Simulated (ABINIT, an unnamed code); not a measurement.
# A GW chain in ABINIT: LiF (P6_3mc), part 2 of 3

Wanted: ground state, empty states, screening and self-energy for LiF (P6_3mc).

ABINIT 10.8.3.22 (patched build); LDA and many-body steps on it, plane waves. Known limits of the many-body steps: not at the basis limit; coarse k mesh.

So far. Step 2 (Ground state): The gap is direct, at Γ.

### 3. Bands along the symmetry lines

Level of this step: DFT, LDA, plane waves, norm-conserving pseudopotentials (ABINIT).

The cheap functional maps the bands first; the places of the edges decide which points the dearer methods must see.

run.abi reads:

```
acell 3*1.0 Angstrom
rprim 
  3.060939817494 -0.000000000024 0.000000000000
  -1.530469908727 2.650851641417 0.000000000000
  0.000000000000 0.000000000000 4.807324570000
ntypat 2
znucl 3 9
natom 4
typat 1 1 2 2
xred 
  0.333333333333 0.666666666667 0.381154260000
  0.666666666667 0.333333333333 0.881154260000
  0.333333333333 0.666666666667 0.993843740000
  0.666666666667 0.333333333333 0.493843740000
pp_dirpath "pseudos"
pseudos "Li.upf, F.upf"
ecut 36
iscf -2
irdden 1
kptopt 0
nkpt 75
kpt 
  0.00000000 0.00000000 0.00000000
  0.06250000 0.00000000 0.00000000
  0.12500000 0.00000000 0.00000000
  0.18750000 0.00000000 0.00000000
  0.25000000 0.00000000 0.00000000
  0.31250000 0.00000000 0.00000000
  0.37500000 0.00000000 0.00000000
  0.43750000 0.00000000 0.00000000
  0.50000000 0.00000000 0.00000000
  0.47916667 0.04166667 0.00000000
  0.45833333 0.08333333 0.00000000
  0.43750000 0.12500000 0.00000000
  0.41666666 0.16666666 0.00000000
  0.39583333 0.20833333 0.00000000
  0.37500000 0.25000000 0.00000000
  0.35416666 0.29166666 0.00000000
  0.33333333 0.33333333 0.00000000
  0.29166666 0.29166666 0.00000000
  0.25000000 0.25000000 0.00000000
  0.20833333 0.20833333 0.00000000
  0.16666666 0.16666666 0.00000000
  0.12500000 0.12500000 0.00000000
  0.08333333 0.08333333 0.00000000
  0.04166667 0.04166667 0.00000000
  0.00000000 0.00000000 0.00000000
  0.00000000 0.00000000 0.06250000
  0.00000000 0.00000000 0.12500000
  0.00000000 0.00000000 0.18750000
  0.00000000 0.00000000 0.25000000
  0.00000000 0.00000000 0.31250000
  0.00000000 0.00000000 0.37500000
  0.00000000 0.00000000 0.43750000
  0.00000000 0.00000000 0.50000000
  0.06250000 0.00000000 0.50000000
  0.12500000 0.00000000 0.50000000
  0.18750000 0.00000000 0.50000000
  0.25000000 0.00000000 0.50000000
  0.31250000 0.00000000 0.50000000
  0.37500000 0.00000000 0.50000000
  0.43750000 0.00000000 0.50000000
  0.50000000 0.00000000 0.50000000
  0.47916667 0.04166667 0.50000000
  0.45833333 0.08333333 0.50000000
  0.43750000 0.12500000 0.50000000
  0.41666666 0.16666666 0.50000000
  0.39583333 0.20833333 0.50000000
  0.37500000 0.25000000 0.50000000
  0.35416666 0.29166666 0.50000000
  0.33333333 0.33333333 0.50000000
  0.29166666 0.29166666 0.50000000
  0.25000000 0.25000000 0.50000000
  0.20833333 0.20833333 0.50000000
  0.16666666 0.16666666 0.50000000
  0.12500000 0.12500000 0.50000000
  0.08333333 0.08333333 0.50000000
  0.04166667 0.04166667 0.50000000
  0.00000000 0.00000000 0.50000000
  0.50000000 0.00000000 0.50000000
  0.50000000 0.00000000 0.43750000
  0.50000000 0.00000000 0.37500000
  0.50000000 0.00000000 0.31250000
  0.50000000 0.00000000 0.25000000
  0.50000000 0.00000000 0.18750000
  0.50000000 0.00000000 0.12500000
  0.50000000 0.00000000 0.06250000
  0.50000000 0.00000000 0.00000000
  0.33333333 0.33333333 0.50000000
  0.33333333 0.33333333 0.43750000
  0.33333333 0.33333333 0.37500000
  0.33333333 0.33333333 0.31250000
  0.33333333 0.33333333 0.25000000
  0.33333333 0.33333333 0.18750000
  0.33333333 0.33333333 0.12500000
  0.33333333 0.33333333 0.06250000
  0.33333333 0.33333333 0.00000000
istwfk *1
nband 17
nbdbuf 2
tolwfr 1e-08
nstep 40
prtwf 0
prtvol 0
indata_prefix "in"
outdata_prefix "out"
tmpdata_prefix "tmp"
```

Run with:

```console
$ abinit run.abi > log
```

Numbers of over 12 decimals in the logs are rounded to 6 here.

Output:

```text
.Version 10.8.3.22 of ABINIT. v10.8.2 released Aug 2026.

 Symmetries : space group P6_3 m c (#186); Bravais hP (primitive hexag.)
[... echo of the input left out ...]
== DATASET  1 ==================================================================
-   mpi_nproc: 1, omp_nthreads: -1 (-1 if OMP is not activated)

--- !DatasetInfo
iteration_state: {dtset: 1, }
dimensions: {natom: 4, nkpt: 75, mband: 17, nsppol: 1, nspinor: 1, nspden: 1, mpw: 2751, }
cutoff_energies: {ecut:  36.0, pawecutdg:  -1.0, }
electrons: {nelect:   2.00000000E+01, charge:   0.00000000E+00, occopt:   1.00000000E+00, tsmear:   1.00000000E-02, }

 Real(R)+Recip(G) space primitive vectors, cartesian coordinates (Bohr,Bohr^-1):
 R(1)=  5.7843379  0.0000000  0.0000000  G(1)=  0.1728806  0.0998127  0.0000000
 R(2)= -2.8921690  5.0093836  0.0000000  G(2)=  0.0000000  0.1996254  0.0000000
 R(3)=  0.0000000  0.0000000  9.0845268  G(3)=  0.0000000  0.0000000  0.1100773
 Unit cell volume ucvol=  2.6323296E+02 bohr^3
 Angles (23,13,12)=  9.00000000E+01  9.00000000E+01  1.20000000E+02 degrees

 getcut: wavevector=  0.0000  0.0000  0.0000  ngfft=  32  32  50
         ecut(hartree)=     36.000   => boxcut(ratio)=   2.03775

--- Pseudopotential description ------------------------------------------------
- Li Generated using ONCVPSP code by D. R. Hamann
-  3.00000   3.00000  180309                  znucl, zion, pspdat
12 -1012 1 -1 1944                            pspcod,pspxc,lmax,lloc,mmax
     nproj     2     2     0
  pspatm : epsatm=    2.61415252
         --- l  ekb(1:nproj) -->
             0   -4.854561   -1.448487
             1   -2.179236   -0.444438
 pspatm: atomic psp has been read  and splines computed

- F Generated using ONCVPSP code by D. R. Hamann
-  9.00000   7.00000  201202                  znucl, zion, pspdat
12 -1012 2 -1 824                             pspcod,pspxc,lmax,lloc,mmax
     nproj     2     2     1
  pspatm : epsatm=    4.94580260
         --- l  ekb(1:nproj) -->
             0    6.487052    1.061847
[...]
2   -2.364936
 pspatm: atomic psp has been read  and splines computed

--------------------------------------------------------------------------------

================================================================================
 prteigrs : about to open file out_EIG
 Non-SCF case, kpt    1 (  0.00000  0.00000  0.00000), residuals and eigenvalues=
  4.89E-09  8.43E-10  2.28E-09  3.43E-09  5.02E-09  2.32E-09  6.09E-09  5.76E-09
  8.84E-09  8.23E-09  2.05E-09  7.52E-09  9.61E-09  3.28E-09  6.97E-09  1.36E-07
  1.58E-04
 -1.5411E+00 -1.5392E+00 -7.9874E-01 -7.8975E-01 -1.8464E-01 -1.1891E-01
 -1.1891E-01 -1.0671E-01 -1.0671E-01 -1.0110E-01  1.7925E-01  3.3405E-01
  4.5524E-01  5.7215E-01  5.7215E-01  6.1217E-01  6.1230E-01
 Non-SCF case, kpt    2 (  0.06250  0.00000  0.00000), residuals and eigenvalues=
[...]
Non-SCF case, kpt   74 (  0.33333  0.33333  0.06250), residuals and eigenvalues=
[...]
4.1763E-01  4.1763E-01  5.4441E-01  5.4441E-01  5.5800E-01
 Non-SCF case, kpt   75 (  0.33333  0.33333  0.00000), residuals and eigenvalues=
[...]
-1.5390E+00 -1.5390E+00 -7.9054E-01 -7.9054E-01 -1.8084E-01 -1.4613E-01
 -1.4613E-01 -1.4014E-01 -1.2425E-01 -1.2425E-01  3.3306E-01  3.7704E-01
  4.1922E-01  4.1922E-01  5.4276E-01  5.4276E-01  5.5523E-01

--- !ResultsGS
iteration_state: {dtset: 1, }
comment   : Summary of ground state results
lattice_vectors:
- [  5.7843379,  -0.0000000,   0.0000000, ]
- [ -2.8921690,   5.0093836,   0.0000000, ]
- [  0.0000000,   0.0000000,   9.0845268, ]
lattice_lengths: [   5.78434,    5.78434,    9.08453, ]
lattice_angles: [ 90.000,  90.000, 120.000, ] # degrees, (23, 13, 12)
lattice_volume:   2.6323296E+02
convergence: {deltae:  0.000E+00, res2:  0.000E+00, residm:  9.970E-09, diffor:  0.000E+00, }
etotal    :  -6.36546068E+01
entropy   :   0.00000000E+00
fermie    :  -1.01102758E-01
cartesian_stress_tensor: null
pressure_GPa: null
xred      :
- [  3.3333E-01,   6.6667E-01,   3.8115E-01, Li]
- [  6.6667E-01,   3.3333E-01,   8.8115E-01, Li]
- [  3.3333E-01,   6.6667E-01,   9.9384E-01,  F]
- [  6.6667E-01,   3.3333E-01,   4.9384E-01,  F]
cartesian_forces: null
force_length_stats: {min: null, max: null, mean: null, }

 Integrated electronic density in atomic spheres:
 ------------------------------------------------
 Atom  Sphere_radius  Integrated_density
[...]
================================================================================

 ----iterations are completed or convergence reached----

 Mean square residual over all n,k,spin=   41.789E-10; max=  99.698E-10
 reduced coordinates (array xred) for    4 atoms
[...]
0.333333333333      0.666666666667      0.993843740000
       0.666666666667      0.333333333333      0.493843740000

 cartesian coordinates (angstrom) at end:
    1      1.333e-11     1.767234     1.832332
    2      1.530470     0.883617     4.235995
    3      1.333e-11     1.767234     4.777729
    4      1.530470     0.883617     2.374067
 length scales=  1.889726125908  1.889726125908  1.889726125908 bohr
              =  1.000000000000  1.000000000000  1.000000000000 angstroms
 prteigrs : about to open file out_EIG
 Eigenvalues (hartree) for nkpt=  75  k points:
 kpt#   1, nband= 17, wtk=  1.00000, kpt=  0.0000  0.0000  0.0000 (reduced coord)
[...]
kpt#   2, nband= 17, wtk=  1.00000, kpt=  0.0625  0.0000  0.0000 (reduced coord)
[...]
kpt#   3, nband= 17, wtk=  1.00000, kpt=  0.1250  0.0000  0.0000 (reduced coord)
[...]
kpt#  74, nband= 17, wtk=  1.00000, kpt=  0.3333  0.3333  0.0625 (reduced coord)
[...]
0.55800
 kpt#  75, nband= 17, wtk=  1.00000, kpt=  0.3333  0.3333  0.0000 (reduced coord)
  -1.53899   -1.53899   -0.79054   -0.79054   -0.18084   -0.14613   -0.14613   -0.14014
  -0.12425   -0.12425    0.33306    0.37704    0.41922    0.41922    0.54276    0.54276
   0.55523

== END DATASET(S) ==============================================================
================================================================================

 -outvars: echo values of variables after computation  --------
            nband          17
             nkpt          75
          spgroup         186
 [... the other variables as echoed above ...]

 Calculation completed.
```

Numbers from this step:

```
gap                        : 7.629 eV
k of the valence top       : 0, 0, 0
k of the conduction bottom : 0, 0, 0
least direct gap           : 7.629 eV
```

The gap is 7.629 eV, as in the run before at this level.

The electronic bands at the labelled points (eV, zero at the top of the highest filled band):

```csv
point,band 7,band 8,band 9,band 10,band 11,band 12,band 13,band 14
Γ,-0.48,-0.15,-0.15,0.00,7.63,11.84,15.14,18.32
M,-1.07,-1.05,-0.57,-0.40,10.99,11.95,14.71,14.79
K,-1.23,-1.06,-0.63,-0.63,11.81,13.01,14.16,14.16
Γ,-0.48,-0.15,-0.15,0.00,7.63,11.84,15.14,18.32
A,-0.32,-0.32,-0.32,-0.32,9.31,9.31,17.41,17.41
L,-0.73,-0.73,-0.59,-0.59,10.93,10.93,14.71,14.71
H,-1.37,-1.37,-0.39,-0.39,12.26,12.26,13.26,13.26
A,-0.32,-0.32,-0.32,-0.32,9.31,9.31,17.41,17.41
jump to L,-0.73,-0.73,-0.59,-0.59,10.93,10.93,14.71,14.71
M,-1.07,-1.05,-0.57,-0.40,10.99,11.95,14.71,14.79
jump to H,-1.37,-1.37,-0.39,-0.39,12.26,12.26,13.26,13.26
K,-1.23,-1.06,-0.63,-0.63,11.81,13.01,14.16,14.16
```

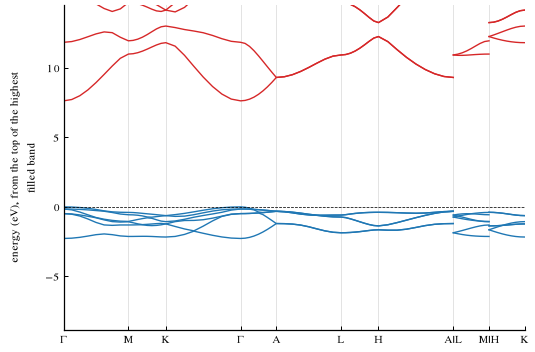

Electronic bands along the path; lines of filled and empty bands in two colours.

### 4. Empty states on the mesh, 3×3×2 mesh, 79 bands

The sums over transitions need many empty states on a uniform mesh; this step solves for them.

run.abi reads:

```
acell 3*1.0 Angstrom
rprim 
  3.060939817494 -0.000000000024 0.000000000000
  -1.530469908727 2.650851641417 0.000000000000
  0.000000000000 0.000000000000 4.807324570000
ntypat 2
znucl 3 9
natom 4
typat 1 1 2 2
xred 
  0.333333333333 0.666666666667 0.381154260000
  0.666666666667 0.333333333333 0.881154260000
  0.333333333333 0.666666666667 0.993843740000
  0.666666666667 0.333333333333 0.493843740000
pp_dirpath "pseudos"
pseudos "Li.upf, F.upf"
ecut 36
ngkpt 3 3 2
nshiftk 1
shiftk 0 0 0
kptopt 1
chksymbreak 0
iscf -2
irdden 1
istwfk *1
nband 79
nbdbuf 6
tolwfr 1e-09
nstep 60
prtvol 0
indata_prefix "in"
outdata_prefix "out"
tmpdata_prefix "tmp"
```

Run with:

```console
$ abinit run.abi > log
```

Output:

```text
.Version 10.8.3.22 of ABINIT. v10.8.2 released Aug 2026.

 Symmetries : space group P6_3 m c (#186); Bravais hP (primitive hexag.)
[... echo of the input left out ...]
== DATASET  1 ==================================================================
-   mpi_nproc: 1, omp_nthreads: -1 (-1 if OMP is not activated)

--- !DatasetInfo
iteration_state: {dtset: 1, }
dimensions: {natom: 4, nkpt: 6, mband: 79, nsppol: 1, nspinor: 1, nspden: 1, mpw: 2730, }
cutoff_energies: {ecut:  36.0, pawecutdg:  -1.0, }
electrons: {nelect:   2.00000000E+01, charge:   0.00000000E+00, occopt:   1.00000000E+00, tsmear:   1.00000000E-02, }

 Real(R)+Recip(G) space primitive vectors, cartesian coordinates (Bohr,Bohr^-1):
 R(1)=  5.7843379  0.0000000  0.0000000  G(1)=  0.1728806  0.0998127  0.0000000
 R(2)= -2.8921690  5.0093836  0.0000000  G(2)=  0.0000000  0.1996254  0.0000000
 R(3)=  0.0000000  0.0000000  9.0845268  G(3)=  0.0000000  0.0000000  0.1100773
 Unit cell volume ucvol=  2.6323296E+02 bohr^3
 Angles (23,13,12)=  9.00000000E+01  9.00000000E+01  1.20000000E+02 degrees

 getcut: wavevector=  0.0000  0.0000  0.0000  ngfft=  32  32  50
         ecut(hartree)=     36.000   => boxcut(ratio)=   2.03775

--- Pseudopotential description ------------------------------------------------
- Li Generated using ONCVPSP code by D. R. Hamann
-  3.00000   3.00000  180309                  znucl, zion, pspdat
12 -1012 1 -1 1944                            pspcod,pspxc,lmax,lloc,mmax
     nproj     2     2     0
  pspatm : epsatm=    2.61415252
         --- l  ekb(1:nproj) -->
             0   -4.854561   -1.448487
             1   -2.179236   -0.444438
 pspatm: atomic psp has been read  and splines computed

- F Generated using ONCVPSP code by D. R. Hamann
-  9.00000   7.00000  201202                  znucl, zion, pspdat
12 -1012 2 -1 824                             pspcod,pspxc,lmax,lloc,mmax
     nproj     2     2     1
  pspatm : epsatm=    4.94580260
         --- l  ekb(1:nproj) -->
             0    6.487052    1.061847
[...]
2   -2.364936
 pspatm: atomic psp has been read  and splines computed

--------------------------------------------------------------------------------

================================================================================
 prteigrs : about to open file out_EIG
 Non-SCF case, kpt    1 (  0.00000  0.00000  0.00000), residuals and eigenvalues=
  5.92E-10  5.00E-10  3.86E-11  3.90E-11  6.38E-11  7.55E-11  1.18E-10  9.33E-11
  8.39E-11  8.11E-11  1.57E-10  7.24E-10  7.10E-10  1.60E-10  4.33E-10  7.71E-11
  5.37E-10  2.26E-10  1.66E-10  5.34E-11  2.63E-10  1.34E-10  3.30E-10  8.42E-11
[...]
3.99E-10  9.88E-10  2.59E-09  2.63E-08  4.90E-06  2.57E-05  2.71E-05
 -1.5411E+00 -1.5392E+00 -7.9874E-01 -7.8975E-01 -1.8464E-01 -1.1891E-01
 -1.1891E-01 -1.0671E-01 -1.0671E-01 -1.0110E-01  1.7925E-01  3.3405E-01
  4.5524E-01  5.7215E-01  5.7215E-01  6.1217E-01  6.1217E-01  6.3686E-01
[...]
2.6248E+00  2.6248E+00  2.7204E+00  2.7233E+00  2.7304E+00  2.7304E+00
  2.7763E+00  2.7763E+00  2.7983E+00  2.7983E+00  2.8818E+00  2.8818E+00
  2.9004E+00
 prteigrs : prtvol=0 or 1, do not print more k-points.

--- !ResultsGS
iteration_state: {dtset: 1, }
comment   : Summary of ground state results
lattice_vectors:
- [  5.7843379,  -0.0000000,   0.0000000, ]
- [ -2.8921690,   5.0093836,   0.0000000, ]
- [  0.0000000,   0.0000000,   9.0845268, ]
lattice_lengths: [   5.78434,    5.78434,    9.08453, ]
lattice_angles: [ 90.000,  90.000, 120.000, ] # degrees, (23, 13, 12)
lattice_volume:   2.6323296E+02
convergence: {deltae:  0.000E+00, res2:  0.000E+00, residm:  9.926E-10, diffor:  0.000E+00, }
etotal    :  -6.36546068E+01
entropy   :   0.00000000E+00
fermie    :  -1.01102758E-01
cartesian_stress_tensor: null
pressure_GPa: null
xred      :
- [  3.3333E-01,   6.6667E-01,   3.8115E-01, Li]
- [  6.6667E-01,   3.3333E-01,   8.8115E-01, Li]
- [  3.3333E-01,   6.6667E-01,   9.9384E-01,  F]
- [  6.6667E-01,   3.3333E-01,   4.9384E-01,  F]
cartesian_forces: null
force_length_stats: {min: null, max: null, mean: null, }

 Integrated electronic density in atomic spheres:
 ------------------------------------------------
 Atom  Sphere_radius  Integrated_density
[...]
================================================================================

 ----iterations are completed or convergence reached----

 Mean square residual over all n,k,spin=   33.623E-11; max=  99.259E-11
 reduced coordinates (array xred) for    4 atoms
[...]
0.333333333333      0.666666666667      0.993843740000
       0.666666666667      0.333333333333      0.493843740000

 cartesian coordinates (angstrom) at end:
    1      1.333e-11     1.767234     1.832332
    2      1.530470     0.883617     4.235995
    3      1.333e-11     1.767234     4.777729
    4      1.530470     0.883617     2.374067
 length scales=  1.889726125908  1.889726125908  1.889726125908 bohr
              =  1.000000000000  1.000000000000  1.000000000000 angstroms
 prteigrs : about to open file out_EIG
 Eigenvalues (hartree) for nkpt=   6  k points:
 kpt#   1, nband= 79, wtk=  0.05556, kpt=  0.0000  0.0000  0.0000 (reduced coord)
[...]
2.32264    2.41494    2.41925    2.41925    2.45998    2.53575    2.53575    2.58187
   2.58187    2.60987    2.62481    2.62481    2.72038    2.72332    2.73037    2.73037
   2.77628    2.77628    2.79832    2.79832    2.88181    2.88185    2.90037
 prteigrs : prtvol=0 or 1, do not print more k-points.

== END DATASET(S) ==============================================================
================================================================================

 -outvars: echo values of variables after computation  --------
            nband          79
             nkpt           6
          spgroup         186
 [... the other variables as echoed above ...]

 Calculation completed.
```

Numbers from this step:

| Quantity | Value |
| --- | --- |
| gap | 7.629 eV |
| k of the valence top | 0, 0, 0 |
| k of the conduction bottom | 0, 0, 0 |
| least direct gap | 7.629 eV |
| k points computed | 6 |
| lowest point of the top converged band, above the valence top | 76.2283 eV |

On this mesh the gap is 7.629 eV.

[end of part 2 of 3]

[Paths, hosts, dates, memory and timing lines, banners, echoed tables and standing remarks are left out of the program output.]

[Logs are printed without paths, hosts, clocks, repeated set-up lines and the standing remarks that a program may print on its own settings, such as how far it seeks lower states.]

[Runs of the session that timed out or met a known fault of the program may be left out.]

[Hosts, paths, dates, database ids (printed as entryN), source tags and the programs' standing remarks are cut or masked in the printed files.]

[G0W0 gaps are taken among the corrected bands and points alone; a level outside them can change the order at an edge.]

[Where the unnamed code stands beside ABINIT at settings called matched, ABINIT's density can come from a denser mesh and the files from another edition; pairs whose starting gaps differed by over 0.03 eV were left out, so agreement reads better than it is.]
